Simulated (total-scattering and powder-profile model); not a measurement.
# Lines and peaks in the powder pattern of Ge

Germanium (space group Fd3̄m, No. 227), a = 5.658 Å. The scan is simulated, not measured: kinematic lines for Mo Kα₁ and Kα₂ radiation, an instrument's peak width, crystallites of 60 nm and a microstrain of 0.1 %, a background and counting noise; each point is the mean of eight steps.

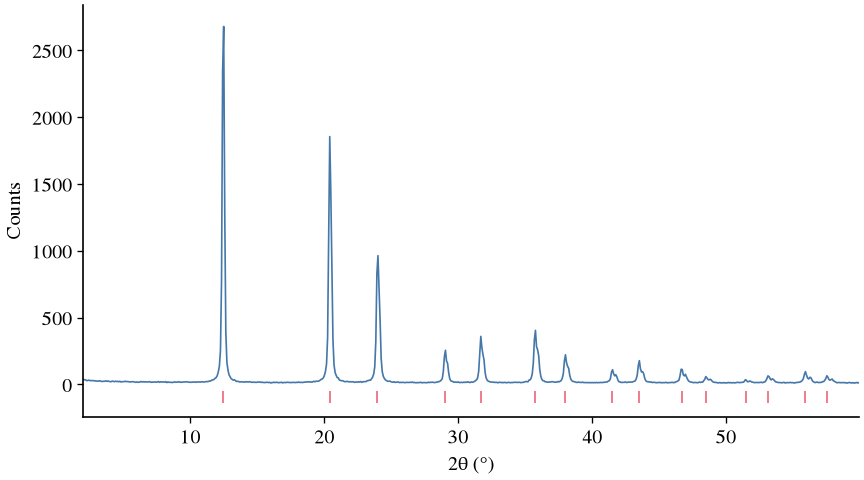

The ticks mark the lines that reach 0.4 % of the strongest; all 14 that reach 3 % of the strongest form maxima of their own. The highest peak, at 12.48°, is (111) with d = 3.267 Å. Kα₂ sets a second peak of half the height beside each line, 0.30° higher for (620) at 46.7°, where the two part.
